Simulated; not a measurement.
# CH₄GeOSi: reading failed and doubtful runs

Aim: try 3 inputs for CH₄GeOSi as typed, read how each ends, and find what has to change.

Computed with an electronic-structure code, Gaussian basis. Level: the settings change from run to run.

## 1. The geometry

The structure was relaxed beforehand with PBE0-D4 in a triple-zeta def2 set.

8 atoms, charge 0, spin multiplicity 1.

Atoms are counted from 1 here; the program's logs count them from 0.

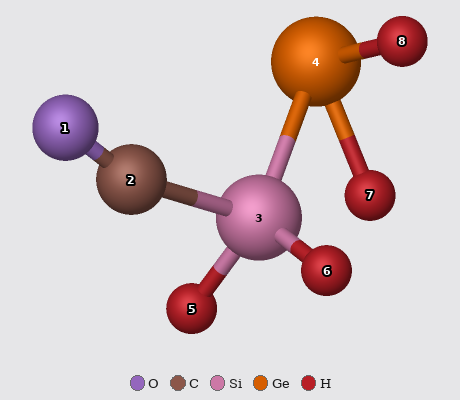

The structure; oxygen purple, carbon brown, silicon pink, germanium orange, hydrogen red; atoms are numbered from 1 in the order of the file.

## 2. Try 1

in.yaml reads:

```yaml
crystal:
  periodic: [false, false, false]
  atoms:
    - {symbol: O, position_ang: [3.792814, -0.038358, 3.948463]}
    - {symbol: C, position_ang: [2.477964, 0.758829, 2.473648]}
    - {symbol: Si, position_ang: [0.014859, 0.857063, -0.419272]}
    - {symbol: Ge, position_ang: [-0.844524, -3.187459, -2.069379]}
    - {symbol: H, position_ang: [1.669458, 2.585349, -1.898562]}
    - {symbol: H, position_ang: [-1.800233, 2.444442, 1.025725]}
    - {symbol: H, position_ang: [-2.046712, -0.380557, -3.109893]}
    - {symbol: H, position_ang: [-3.089391, -3.147024, -0.056179]}
basis:
  gaussian: {orbitals: def2-SVP, fitting: {mean_field: cc-pVTZ-jkfit}}
total_charge: -1
magnetization: {spin_polarized: true, initial_magnetization: 1}
hamiltonian: {xc: {name: PBE-QIDH}, pseudopotentials: {relativity: none}}
scf: {lower_state_search: off}
```

Launch:

```sh
> dft run in.yaml --threads 2 --pin off --events-out ev --progress --plain --max-ram 4352MiB
```

What it wrote:

```text
Functional definition: PBE-QIDH
  name "PBE-QIDH"
  cite "Brémond, Sancho-García, Pérez-Jiménez & Adamo, J. Chem. Phys. 141, 031101 (2014) doi:10.1063/1.4890314"
  cite "Perdew, Burke & Ernzerhof, Phys. Rev. Lett. 77, 3865 (1996) doi:10.1103/PhysRevLett.77.3865"
  parameter a = 3^(-1/3)
  parameter c = 1/3
  exchange = (1 - a)*pbe_x + a*exact_x
  correlation = (1 - c)*pbe_c + c*(mp2_os + mp2_ss)
these checks for a lower state are left out or cut short: stability, starts, cluster_reference, orbital_swaps, neighbouring_geometries, increment
606 factors; integrals over basis functions are off by at most 2.1e-1 eV
mean field evaluation 1: about -67450.2343 eV, gradient 4.5e1 eV
mean field evaluation 2: about -67450.2339 eV, gradient 4.5e1 eV
mean field evaluation 4: about -67468.2201 eV, gradient 1.5e1 eV
mean field evaluation 8: about -67471.4409 eV, gradient 2.2e0 eV
mean field evaluation 16: about -67472.7417 eV, gradient 2.4e0 eV
mean field evaluation 32: about -67477.4159 eV, gradient 4.8e-2 eV
mean field -67477.41638967 eV, -2479.7493144849 hartree, gradient 2.8e-6 eV, S^2 5.272583; 0 other end points of the search recorded, 0 dependent functions left out
16 core orbitals not correlated: weight in the atoms' cores, before any rotation towards them, 1.000 or more for the frozen orbitals, at most 0.000 for the correlated occupied ones
reference -67477.41640894 eV, -2479.7493151931 hartree; 17, 16 occupied and 65, 66 virtual orbitals, 606 factors
second order -13.32258628 eV of doubles, -0.00000000 eV of singles
Total energy: -67481.85727104 eV, -2479.9125138648 hartree
Checks for a lower state left out: stability, starts, cluster_reference, orbital_swaps, neighbouring_geometries, increment
```

Wall time 6.5 s (2 threads of Arm Neoverse V2, shared host).

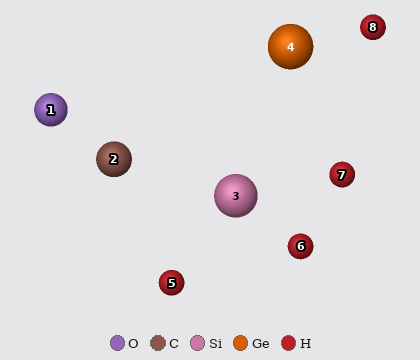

The geometry of this input.

**Diagnosis.** The run converged, but a converged run isn't a right one. The coordinates are in bohr but typed as ångström. The shortest distance is 2.13 Å (O1–C2), against 1.13 Å in the relaxed molecule. It also asks for charge -1 and multiplicity 2, another species or state than the molecule above. Its energy is no property of the relaxed molecule. Cure: take the coordinates from the file in ångström, and set charge and spin to those of the species named.

## 3. Try 2

in.yaml reads:

```yaml
crystal:
  periodic: [false, false, false]
  atoms:
    - {symbol: O, position_ang: [1.204242, -0.014209, 1.462605]}
    - {symbol: C, position_ang: [0.917897, 0.281088, 0.916298]}
    - {symbol: Si, position_ang: [0.005504, 0.317477, -0.133121]}
    - {symbol: Ge, position_ang: [-0.268142, -1.012038, -0.766547]}
    - {symbol: H, position_ang: [0.618407, 0.957675, -0.703273]}
    - {symbol: H, position_ang: [-0.666849, 0.776126, 0.325674]}
    - {symbol: H, position_ang: [-0.649844, -0.120829, -1.151979]}
    - {symbol: H, position_ang: [-0.980901, -0.999200, -0.017837]}
basis:
  gaussian: {orbitals: pcseg-2}
hamiltonian: {xc: {name: B3LYP5}}
```

The command is unchanged.

What it wrote:

```text
Functional definition: B3LYP5
  name "B3LYP5"
  cite "Stephens, Devlin, Chabalowski & Frisch, J. Phys. Chem. 98, 11623 (1994) doi:10.1021/j100096a001"
  cite "Becke, Phys. Rev. A 38, 3098 (1988) doi:10.1103/PhysRevA.38.3098"
  cite "Lee, Yang & Parr, Phys. Rev. B 37, 785 (1988) doi:10.1103/PhysRevB.37.785"
  cite "Vosko, Wilk & Nusair, Can. J. Phys. 58, 1200 (1980) doi:10.1139/p80-159"
  parameter a0 = 0.2
  parameter ax = 0.72
  parameter ac = 0.81
  exchange = (1 - a0 - ax)*slater_x + ax*b88_x + a0*exact_x
  correlation = (1 - ac)*vwn5_c + ac*lyp_c
1185 factors; their error is unknown
mean field evaluation 1: about -67442.1229 eV, gradient 1.0e2 eV
mean field evaluation 2: about -67439.1695 eV, gradient 1.0e2 eV
mean field evaluation 4: about -67458.6912 eV, gradient 5.3e0 eV
mean field evaluation 8: about -67458.7682 eV, gradient 3.1e-1 eV
mean field evaluation 16: about -67458.9754 eV, gradient 2.6e-4 eV
mean field -67458.97544611 eV, -2479.0716223087 hartree, gradient 5.8e-5 eV, S^2 0.000000; 0 other end points of the search recorded, 0 dependent functions left out
reference -67458.97567753 eV, -2479.0716308134 hartree; 32, 32 occupied and 161, 161 virtual orbitals, 1185 factors
Total energy: -67458.97567753 eV, -2479.0716308134 hartree
```

Wall time 3.9 s (2 threads of Arm Neoverse V2, shared host).

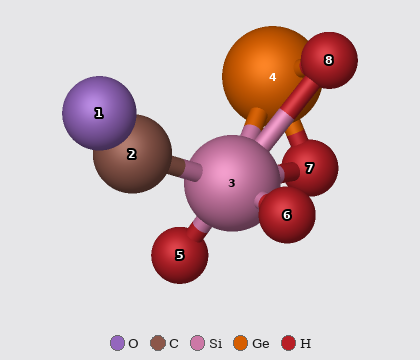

The geometry of this input.

Diagnosis: The run converged, but a converged run isn't a right one. The geometry is squeezed well below its size. The shortest distance is 0.68 Å (O1–C2), against 1.13 Å in the relaxed molecule. Its energy is no property of the relaxed molecule. Cure: use the relaxed coordinates.

## 4. Try 3

in.yaml reads:

```yaml
crystal:
  periodic: [false, false, false]
  atoms:
    - {symbol: O, position_ang: [2.007070, -0.020298, 2.089436]}
    - {symbol: C, position_ang: [1.311281, 0.401555, 1.308998]}
    - {symbol: Si, position_ang: [0.007863, 0.453538, -0.221869]}
    - {symbol: Ge, position_ang: [-0.446903, -1.686730, -1.095068]}
    - {symbol: H, position_ang: [0.883439, 1.368107, -1.004675]}
    - {symbol: H, position_ang: [-0.952642, 1.293543, 0.542790]}
    - {symbol: H, position_ang: [-1.083073, -0.201382, -1.645684]}
    - {symbol: H, position_ang: [-1.634834, -1.665333, -0.029729]}
basis:
  gaussian: {orbitals: aug-cc-pVTZ}
magnetization: {spin_polarized: true, initial_magnetization: 2}
hamiltonian: {xc: {name: wB97M-V}, dispersion: rvv10}
```

The command is unchanged.

What it wrote:

```text
Error: invalid value for `hamiltonian.dispersion`: this functional's text states its nonlocal part
```

It took 0.05 s on 2 threads of Arm Neoverse V2, shared host.

What is wrong: The program refused the input. The dispersion term doesn't go with the functional. It also asks for charge 0 and multiplicity 3, another species or state than the molecule above. Fix: leave the dispersion key out, since this functional holds its own nonlocal correlation, and set charge and spin to those of the species named.

## 5. Summary

```csv
try,level,ended,cause,time
1,PBE-QIDH/def2-SVP,converged,the coordinates are in bohr but typed as ångström,6.5 s
2,B3LYP5/pcseg-2,converged,the geometry is squeezed well below its size,3.9 s
3,wB97M-V/aug-cc-pVTZ,refused,the dispersion term doesn't go with the functional,0.05 s
```

In words: 2 converged, 1 refused. A refusal costs next to no computing time. The dangerous case is the input that converges on a wrong geometry, charge, spin, basis or grid: often only a look at the input shows it.
